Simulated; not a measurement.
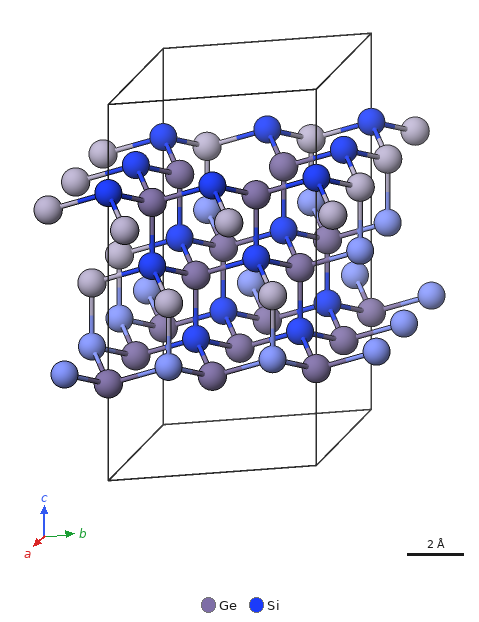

*The starting structure (ball-and-stick view of the cell of the calculation, with the vacuum cut short, seen slightly off an axis; neighbours outside the cell are drawn fainter). An atom can appear more than once, as a periodic image.*

Near neighbours in the periodic cell (some may lie outside the picture): Ge has 3 Si at 2.40 Å; Si has 4 Ge at 2.40 Å; Ge has 4 Si at 2.40 Å; Si has 3 Ge at 2.40 Å.

# Run report: Ge12Si11, geometry relaxation (part 1 of 3)

Ge12Si11 (slab, 23 atoms in the cell), computed with DFT PBE, scalar-relativistic, plane waves, PAW, no spin polarisation.

The structure derives from a Materials Project entry. The input holds or restrains some coordinates. Forces given for the steps count only the free coordinates. It belongs to a series of runs on one base structure; here: Si vacancy, atoms relaxed.

**Input file**
```yaml
crystal:
  lattice:
    - [7.83887874, 0.0, 0.0]
    - [-3.91943938, 6.78866814, 0.0]
    - [0.0, 0.0, 27.2004697863]
  atoms:
    - { symbol: Ge, position: [0.0, 0.0, 0.3676407091] }
    - { symbol: Ge, position: [0.0, 0.5, 0.3676407091] }
    - { symbol: Ge, position: [0.5, 0.0, 0.3676407091] }
    - { symbol: Ge, position: [0.5, 0.5, 0.3676407091] }
    - { symbol: Si, position: [0.166666665, 0.333333335, 0.3970538838] }
    - { symbol: Si, position: [0.166666665, 0.833333335, 0.3970538838] }
    - { symbol: Si, position: [0.666666665, 0.333333335, 0.3970538838] }
    - { symbol: Si, position: [0.666666665, 0.833333335, 0.3970538838] }
    - { symbol: Ge, position: [0.166666665, 0.333333335, 0.485293408] }
    - { symbol: Ge, position: [0.166666665, 0.833333335, 0.485293408] }
    - { symbol: Ge, position: [0.666666665, 0.333333335, 0.485293408] }
    - { symbol: Ge, position: [0.666666665, 0.833333335, 0.485293408] }
    - { symbol: Si, position: [0.333333335, 0.166666665, 0.514706592] }
    - { symbol: Si, position: [0.333333335, 0.666666665, 0.514706592] }
    - { symbol: Si, position: [0.833333335, 0.166666665, 0.514706592] }
    - { symbol: Si, position: [0.833333335, 0.666666665, 0.514706592] }
    - { symbol: Ge, position: [0.333333335, 0.166666665, 0.6029461162] }
    - { symbol: Ge, position: [0.333333335, 0.666666665, 0.6029461162] }
    - { symbol: Ge, position: [0.833333335, 0.166666665, 0.6029461162] }
    - { symbol: Ge, position: [0.833333335, 0.666666665, 0.6029461162] }
    - { symbol: Si, position: [0.0, 0.0, 0.6323592909] }
    - { symbol: Si, position: [0.0, 0.5, 0.6323592909] }
    - { symbol: Si, position: [0.5, 0.0, 0.6323592909] }
basis:
  ecutwfc: 420.0
  fft_grid_basis: typed
kpoints:
  mp_grid: { grid: [6, 6, 1] }
hamiltonian:
  xc: pbe
  pseudopotentials: { kind: paw }
scf:
  occupations: { method: gaussian, width: 0.1 }
output:
  forces: true
  eigenvalues: true
efield:
  axis: 3
  dipole_correction: true
  ramp_width: 0.04
relax:
  adjacent_minimum: "off"
  f_tol: 0.04
  max_steps: 40
  constraints: [{ sites: [0, 1, 2, 3, 4, 5, 6, 7, 8, 9, 10, 11] }]
```

Run as:
```bash
dft run input.yaml --threads 4 --pin off --max-ram 8847MiB --backend cpu --events-out ev --progress --plain --runs-dir out
```

**What the program printed**
```
Engine: dft, aarch64-unknown-linux-gnu
Pseudopotentials: kind: paw
Pseudopotential: Ge, paw, valence charge 14, recommended cutoff 420 eV (normal), Ge.paw
Pseudopotential: Si, paw, valence charge 4, recommended cutoff 420 eV (normal), Si.paw
Functional definition: PBE
  parameter kappa = 0.804
  parameter beta = 0.06672455060314922
  exchange = pbe_x(kappa = kappa, mu = beta*pi^2/3)
  correlation = pbe_c(beta = beta)
Crystal: 23 atoms, lattice volume = 1447.488 Å³
Basis set: ecut = 420 eV, 28189 PW (Γ), exchange–correlation on 108×108×384 points (8 copies of the dense FFT grid, shifted against one another)
Bands: 129, of which v1, the nominal top of the filled ones, is band 106 counted from 1 (105 counted from 0)
Symmetry: 6 space group operations
Space group: P3m1 (ITA 156), of the structure as read, at distance tolerance 1.1e-4 Å
k-points: 7 of 36 (time reversal used)
Non-local potential: Ge, projectors of the file, l = 0: 2, l = 1: 2, l = 2: 3, l = 3: 1
Non-local potential: Si, projectors of the file, l = 0: 2, l = 1: 2, l = 2: 2
PAW form: soft (Blöchl's): semilocal exchange-correlation on the pseudo side does not see the compensation charge
PAW one-centre angular grid: Ge, 590 points (default); XC on 64 Gauss nodes
PAW one-centre angular grid: Si, 110 points (default); XC on 64 Gauss nodes
Initial density: superposition of atomic densities (neutral atoms: chi_scale 0, normalization atom), corrected by the library's trained network
Initial wavefunctions: pseudopotential atomic-orbital guess
Functional: x = pbe(κ = 0.804, μ = 0.2195149727645171), c = pbe(β = 0.06672455060314922)
SCF iter   1: F=—  HF=-58524.148861 eV  |F-HF|=—  |Δ(HF+E_count)|=         —  Δρ=1.97e-3  dr2=1.36e-1  ethr=1.77e-3  p=-0.007 e·Å  D=-8.68e-4 V/Å  ΔV_dip=0.02 eV  dr2_dipole=1.74e-2  V_vac-E_F(+/−)=4.80/4.78 eV  ⟨swp⟩=8.6  Hψ=4034  notcnv=0  defer=10
efield: sawtooth ramp at fractional position 0.9800 (placed from the atoms, in the widest stretch of the axis that holds none; the zero of the levels goes with the place), width 0.0400; the density the first Hamiltonian is built on has a dipole p = -0.007 e·Å; the dipole correction subtracts the counter field D = -8.68e-4 V/Å, which shifts the + side's vacuum level by +0.02 eV against the − side's; the planar-averaged density in the ramp window peaks in size at 2.8e-6 e/Å³
preconditioner: auto → LDOS  [metal: Δε(μ)=0.089 eV  Ē_g=7.436 eV  σ=0.100 eV  W_gap=0.47  n_scr=214 (ndim 8)  ℏωp=9.4 eV  f_vac=0.604  D(μ)=11.42/eV (n_scr^D=52)  β→1.0]
SCF iter   2: F=—  HF=-58524.137117 eV  |F-HF|=—  |Δ(HF+E_count)|=   1.17e-2  Δρ=1.28e-3  dr2=5.04e-2  ethr=6.41e-5  p=-0.034 e·Å  D=-4.25e-3 V/Å  ΔV_dip=0.12 eV  dr2_dipole=1.48e-3  V_vac-E_F(+/−)=4.85/4.74 eV  ⟨swp⟩=2.0  Hψ=1692  notcnv=0  defer=80
SCF iter   3: F=—  HF=-58524.122913 eV  |F-HF|=—  |Δ(HF+E_count)|=   1.42e-2  Δρ=2.84e-4  dr2=3.44e-3  ethr=2.38e-5  p=-0.027 e·Å  D=-3.36e-3 V/Å  ΔV_dip=0.09 eV  dr2_dipole=4.57e-4  V_vac-E_F(+/−)=4.84/4.75 eV  ⟨swp⟩=2.0  Hψ=1450  notcnv=0  defer=80
SCF iter   4: F=—  HF=-58524.122652 eV  |F-HF|=—  |Δ(HF+E_count)|=   2.61e-4  Δρ=1.57e-4  dr2=1.76e-3  ethr=1.62e-6  p=-0.026 e·Å  D=-3.24e-3 V/Å  ΔV_dip=0.09 eV  dr2_dipole=4.83e-4  V_vac-E_F(+/−)=4.83/4.74 eV  ⟨swp⟩=2.0  Hψ=1409  notcnv=0  defer=80
SCF iter   5: F=—  HF=-58524.122656 eV  |F-HF|=—  |Δ(HF+E_count)|=   3.73e-6  Δρ=8.86e-5  dr2=5.68e-4  ethr=8.31e-7  p=-0.026 e·Å  D=-3.21e-3 V/Å  ΔV_dip=0.09 eV  dr2_dipole=1.57e-4  V_vac-E_F(+/−)=4.83/4.74 eV  ⟨swp⟩=1.0  Hψ=846  notcnv=0  defer=53
SCF iter   6: F=—  HF=-58524.122626 eV  |F-HF|=—  |Δ(HF+E_count)|=   3.05e-5  Δρ=3.29e-5  dr2=1.41e-4  ethr=2.68e-7  p=-0.026 e·Å  D=-3.21e-3 V/Å  ΔV_dip=0.09 eV  dr2_dipole=5.56e-5  V_vac-E_F(+/−)=4.83/4.74 eV  ⟨swp⟩=2.7  Hψ=1386  notcnv=0  defer=53
SCF iter   7: F=-58524.122613 eV  HF=-58524.122620 eV  |F-HF|=6.35e-6  |Δ(HF+E_count)|=   5.83e-6  Δρ=8.87e-6  dr2=5.35e-6  ethr=1.89e-8  p=-0.026 e·Å  D=-3.23e-3 V/Å  ΔV_dip=0.09 eV  dr2_dipole=1.85e-6  V_vac-E_F(+/−)=4.83/4.74 eV  ⟨swp⟩=14.0  Hψ=4481  notcnv=0
SCF 1 converged in 7 iterations: F = -58524.122613 eV  dr2 = 5.35e-6
  greatest PAW one-centre occupation: 0.998 electrons in one spin orbital (limit 2), on the Ge atom at site 3 (counted from 0), in its partial waves of l = 2
relax step   1: F+E_penalty+E_count = -58524.12261340 eV  Δ(F+E_penalty+E_count) = +0.000e0 eV  max|allowed force component| = 5.513e-1 eV/Å  Δτ_max = 0.0000 Å  (7 SCF iters, dr2 threshold 4.00e-5 eV, accepted)
Initial density: handed on by an earlier stage of this run
Initial wavefunctions: those handed on with the density
iter 1 solved again at ethr=4.40e-5 eV; its pass at ethr=3.10e-3 eV (dr2=9.33e-2 eV) is discarded
SCF iter   1: F=—  HF=-58524.196585 eV  |F-HF|=—  |Δ(HF+E_count)|=         —  Δρ=2.08e-3  dr2=1.38e-1  ethr=4.40e-5  p=-0.026 e·Å  D=-3.22e-3 V/Å  ΔV_dip=0.09 eV  dr2_dipole=3.37e-2  V_vac-E_F(+/−)=4.84/4.75 eV  ⟨swp⟩=2.1  Hψ=2730  notcnv=0  defer=94
efield: sawtooth ramp at fractional position 0.9800 (handed on by an earlier solve), width 0.0400; the density the first Hamiltonian is built on has a dipole p = -0.026 e·Å; the dipole correction subtracts the counter field D = -3.22e-3 V/Å, which shifts the + side's vacuum level by +0.09 eV against the − side's; the planar-averaged density in the ramp window peaks in size at 8.5e-6 e/Å³
eigensolver tolerance schedule calibrated: the retry pair's looser diagonalisation under-reported the residual by θ = 0.32 (0.18/decade); ethr = c·dr2/N_el runs at the constant in force after the calibration composes with the one it found (an armed cap, an earlier calibration), c = 3.3e-2
preconditioner: auto → LDOS  [metal: Δε(μ)=0.071 eV  Ē_g=7.407 eV  σ=0.100 eV  W_gap=0.39  n_scr=214 (ndim 8)  ℏωp=9.4 eV  f_vac=0.601  D(μ)=12.25/eV (n_scr^D=52)  β→1.0]
SCF iter   2: F=—  HF=-58524.186971 eV  |F-HF|=—  |Δ(HF+E_count)|=   9.61e-3  Δρ=6.38e-4  dr2=5.46e-2  ethr=2.12e-5  p=-0.042 e·Å  D=-5.22e-3 V/Å  ΔV_dip=0.14 eV  dr2_dipole=2.36e-2  V_vac-E_F(+/−)=4.87/4.73 eV  ⟨swp⟩=2.0  Hψ=1311  notcnv=0  defer=94
SCF iter   3: F=—  HF=-58524.185430 eV  |F-HF|=—  |Δ(HF+E_count)|=   1.54e-3  Δρ=2.02e-4  dr2=4.65e-3  ethr=8.37e-6  p=-0.030 e·Å  D=-3.73e-3 V/Å  ΔV_dip=0.10 eV  dr2_dipole=1.81e-3  V_vac-E_F(+/−)=4.85/4.74 eV  ⟨swp⟩=2.0  Hψ=1331  notcnv=0  defer=94
SCF iter   4: F=—  HF=-58524.184989 eV  |F-HF|=—  |Δ(HF+E_count)|=   4.41e-4  Δρ=6.26e-5  dr2=4.03e-4  ethr=7.13e-7  p=-0.031 e·Å  D=-3.91e-3 V/Å  ΔV_dip=0.11 eV  dr2_dipole=1.28e-4  V_vac-E_F(+/−)=4.85/4.74 eV  ⟨swp⟩=2.0  Hψ=1366  notcnv=0  defer=94
SCF iter   5: F=—  HF=-58524.184968 eV  |F-HF|=—  |Δ(HF+E_count)|=   2.05e-5  Δρ=2.31e-5  dr2=2.61e-5  ethr=6.18e-8  p=-0.032 e·Å  D=-3.94e-3 V/Å  ΔV_dip=0.11 eV  dr2_dipole=3.73e-6  V_vac-E_F(+/−)=4.85/4.74 eV  ⟨swp⟩=2.0  Hψ=1317  notcnv=0  defer=94
SCF iter   6: F=-58524.184968 eV  HF=-58524.184968 eV  |F-HF|=8.16e-8  |Δ(HF+E_count)|=   5.02e-7  Δρ=5.84e-6  dr2=1.01e-6  ethr=2.91e-9  p=-0.032 e·Å  D=-3.94e-3 V/Å  ΔV_dip=0.11 eV  dr2_dipole=4.54e-10  V_vac-E_F(+/−)=4.85/4.74 eV  ⟨swp⟩=14.1  Hψ=4280  notcnv=0
SCF 2 converged in 6 iterations: F = -58524.184968 eV  dr2 = 1.01e-6
[... from here on the iterations of each SCF are left out, up to the last one ...]
relax step   2: F+E_penalty+E_count = -58524.18496789 eV  Δ(F+E_penalty+E_count) = -6.235e-2 eV  max|allowed force component| = 1.906e-1 eV/Å  Δτ_max = 0.0896 Å  (6 SCF iters, dr2 threshold 1.90e-5 eV, accepted)
efield: sawtooth ramp at fractional position 0.9800 (handed on by an earlier solve), width 0.0400; the density the first Hamiltonian is built on has a dipole p = -0.031 e·Å; the dipole correction subtracts the counter field D = -3.94e-3 V/Å, which shifts the + side's vacuum level by +0.11 eV against the − side's; the planar-averaged density in the ramp window peaks in size at 1.1e-5 e/Å³
preconditioner: auto → LDOS  [metal: Δε(μ)=0.037 eV  Ē_g=7.400 eV  σ=0.100 eV  W_gap=0.20  n_scr=214 (ndim 8)  ℏωp=9.4 eV  f_vac=0.600  D(μ)=13.28/eV (n_scr^D=52)  β→1.0]
SCF 3 converged in 7 iterations: F = -58524.238458 eV  dr2 = 3.08e-7
relax step   3: F+E_penalty+E_count = -58524.23845762 eV  Δ(F+E_penalty+E_count) = -5.349e-2 eV  max|allowed force component| = 3.011e-1 eV/Å  Δτ_max = 0.0735 Å  (7 SCF iters, dr2 threshold 2.27e-6 eV, accepted)
efield: sawtooth ramp at fractional position 0.9800 (handed on by an earlier solve), width 0.0400; the density the first Hamiltonian is built on has a dipole p = -0.049 e·Å; the dipole correction subtracts the counter field D = -6.06e-3 V/Å, which shifts the + side's vacuum level by +0.16 eV against the − side's; the planar-averaged density in the ramp window peaks in size at 1.2e-5 e/Å³
eigensolver tolerance schedule calibrated: the retry pair's looser diagonalisation under-reported the residual by θ = 0.18 (0.14/decade); ethr = c·dr2/N_el runs at the constant in force after the calibration composes with the one it found (an armed cap, an earlier calibration), c = 5.0e-2
preconditioner: auto → LDOS  [metal: Δε(μ)=0.001 eV  Ē_g=7.386 eV  σ=0.100 eV  W_gap=0.01  n_scr=214 (ndim 8)  ℏωp=9.4 eV  f_vac=0.597  D(μ)=14.92/eV (n_scr^D=64)  β→1.0]
SCF 4 converged in 7 iterations: F = -58524.484529 eV  dr2 = 5.10e-6
relax step   4: F+E_penalty+E_count = -58524.48452916 eV  Δ(F+E_penalty+E_count) = -2.461e-1 eV  max|allowed force component| = 6.259e-1 eV/Å  Δτ_max = 0.1458 Å  (7 SCF iters, dr2 threshold 1.08e-5 eV, accepted)
efield: sawtooth ramp at fractional position 0.9800 (handed on by an earlier solve), width 0.0400; the density the first Hamiltonian is built on has a dipole p = -0.077 e·Å; the dipole correction subtracts the counter field D = -9.59e-3 V/Å, which shifts the + side's vacuum level by +0.26 eV against the − side's; the planar-averaged density in the ramp window peaks in size at 8.2e-6 e/Å³
preconditioner: auto → LDOS  [metal: Δε(μ)=0.024 eV  Ē_g=7.404 eV  σ=0.100 eV  W_gap=0.13  n_scr=214 (ndim 8)  ℏωp=9.4 eV  f_vac=0.598  D(μ)=15.83/eV (n_scr^D=66)  β→1.0]
SCF 5 converged in 6 iterations: F = -58524.756543 eV  dr2 = 1.53e-5
relax step   5: F+E_penalty+E_count = -58524.75654290 eV  Δ(F+E_penalty+E_count) = -2.720e-1 eV  max|allowed force component| = 4.009e-1 eV/Å  Δτ_max = 0.1994 Å  (6 SCF iters, dr2 threshold 1.00e-4 eV, accepted)
efield: sawtooth ramp at fractional position 0.9800 (handed on by an earlier solve), width 0.0400; the density the first Hamiltonian is built on has a dipole p = -0.105 e·Å; the dipole correction subtracts the counter field D = -1.31e-2 V/Å, which shifts the + side's vacuum level by +0.36 eV against the − side's; the planar-averaged density in the ramp window peaks in size at 2.6e-6 e/Å³
preconditioner: auto → LDOS  [metal: Δε(μ)=0.010 eV  Ē_g=7.452 eV  σ=0.100 eV  W_gap=0.05  n_scr=214 (ndim 8)  ℏωp=9.4 eV  f_vac=0.601  D(μ)=13.90/eV (n_scr^D=64)  β→1.0]
SCF 6 converged in 5 iterations: F = -58524.789644 eV  dr2 = 4.12e-5
relax step   6: F+E_penalty+E_count = -58524.78964389 eV  Δ(F+E_penalty+E_count) = -3.310e-2 eV  max|allowed force component| = 1.675e-1 eV/Å  Δτ_max = 0.1111 Å  (5 SCF iters, dr2 threshold 6.59e-5 eV, accepted)
efield: sawtooth ramp at fractional position 0.9800 (handed on by an earlier solve), width 0.0400; the density the first Hamiltonian is built on has a dipole p = -0.102 e·Å; the dipole correction subtracts the counter field D = -1.27e-2 V/Å, which shifts the + side's vacuum level by +0.35 eV against the − side's; the planar-averaged density in the ramp window peaks in size at 4.4e-6 e/Å³
preconditioner: auto → LDOS  [metal: Δε(μ)=0.026 eV  Ē_g=7.441 eV  σ=0.100 eV  W_gap=0.14  n_scr=214 (ndim 8)  ℏωp=9.4 eV  f_vac=0.601  D(μ)=14.01/eV (n_scr^D=64)  β→1.0]
SCF 7 converged in 6 iterations: F = -58524.798167 eV  dr2 = 1.72e-6
relax step   7: F+E_penalty+E_count = -58524.79816692 eV  Δ(F+E_penalty+E_count) = -8.523e-3 eV  max|allowed force component| = 4.218e-2 eV/Å  Δτ_max = 0.0396 Å  (6 SCF iters, dr2 threshold 4.90e-6 eV, accepted)
SCF iter   1: F=—  HF=-58524.798893 eV  |F-HF|=—  |Δ(HF+E_count)|=         —  Δρ=2.00e-4  dr2=5.99e-4  ethr=2.73e-6  p=-0.101 e·Å  D=-1.27e-2 V/Å  ΔV_dip=0.34 eV  dr2_dipole=6.34e-5  V_vac-E_F(+/−)=5.04/4.70 eV  ⟨swp⟩=2.4  Hψ=1474  notcnv=0  defer=106
efield: sawtooth ramp at fractional position 0.9800 (handed on by an earlier solve), width 0.0400; the density the first Hamiltonian is built on has a dipole p = -0.101 e·Å; the dipole correction subtracts the counter field D = -1.27e-2 V/Å, which shifts the + side's vacuum level by +0.34 eV against the − side's; the planar-averaged density in the ramp window peaks in size at 3.9e-6 e/Å³
preconditioner: auto → LDOS  [metal: Δε(μ)=0.023 eV  Ē_g=7.438 eV  σ=0.100 eV  W_gap=0.13  n_scr=214 (ndim 8)  ℏωp=9.4 eV  f_vac=0.601  D(μ)=13.82/eV (n_scr^D=64)  β→1.0]
SCF iter   2: F=—  HF=-58524.798876 eV  |F-HF|=—  |Δ(HF+E_count)|=   1.74e-5  Δρ=7.05e-5  dr2=2.64e-4  ethr=2.83e-7  p=-0.102 e·Å  D=-1.27e-2 V/Å  ΔV_dip=0.35 eV  dr2_dipole=7.53e-7  V_vac-E_F(+/−)=5.04/4.70 eV  ⟨swp⟩=2.0  Hψ=1788  notcnv=0  defer=106
SCF iter   3: F=—  HF=-58524.798834 eV  |F-HF|=—  |Δ(HF+E_count)|=   4.23e-5  Δρ=2.85e-5  dr2=4.72e-5  ethr=1.24e-7  p=-0.102 e·Å  D=-1.27e-2 V/Å  ΔV_dip=0.35 eV  dr2_dipole=2.26e-7  V_vac-E_F(+/−)=5.04/4.70 eV  ⟨swp⟩=2.0  Hψ=1541  notcnv=0  defer=106
SCF iter   4: F=—  HF=-58524.798894 eV  |F-HF|=—  |Δ(HF+E_count)|=   6.03e-5  Δρ=6.66e-6  dr2=3.47e-6  ethr=2.22e-8  p=-0.102 e·Å  D=-1.27e-2 V/Å  ΔV_dip=0.35 eV  dr2_dipole=7.97e-7  V_vac-E_F(+/−)=5.05/4.70 eV  ⟨swp⟩=2.0  Hψ=1058  notcnv=0  defer=106
SCF iter   5: F=—  HF=-58524.798894 eV  |F-HF|=—  |Δ(HF+E_count)|=   9.80e-8  Δρ=1.89e-6  dr2=4.08e-7  ethr=1.64e-9  p=-0.102 e·Å  D=-1.27e-2 V/Å  ΔV_dip=0.35 eV  dr2_dipole=9.25e-8  V_vac-E_F(+/−)=5.05/4.70 eV  ⟨swp⟩=2.0  Hψ=1059  notcnv=0  defer=106
SCF iter   6: F=-58524.798894 eV  HF=-58524.798894 eV  |F-HF|=4.05e-8  |Δ(HF+E_count)|=   1.48e-7  Δρ=1.07e-6  dr2=5.60e-8  ethr=4.72e-11  p=-0.102 e·Å  D=-1.27e-2 V/Å  ΔV_dip=0.35 eV  dr2_dipole=1.29e-8  V_vac-E_F(+/−)=5.05/4.70 eV  ⟨swp⟩=12.1  Hψ=4261  notcnv=0
SCF 8 converged in 6 iterations: F = -58524.798894 eV  dr2 = 5.60e-8
  greatest PAW one-centre occupation: 0.998 electrons in one spin orbital (limit 2), on the Ge atom at site 17 (counted from 0), in its partial waves of l = 2
relax step   8: F+E_penalty+E_count = -58524.79889394 eV  Δ(F+E_penalty+E_count) = -7.270e-4 eV  max|allowed force component| = 8.126e-3 eV/Å  Δτ_max = 0.0114 Å  (6 SCF iters, accepted)
```

Time and hardware: the PBE relaxation behind this (23 atoms in its input) took 4.9 min (wall time) on 4 threads of Arm Neoverse V2, with a peak memory of 3.9 GiB. The host was shared with other jobs. The program was a development build.
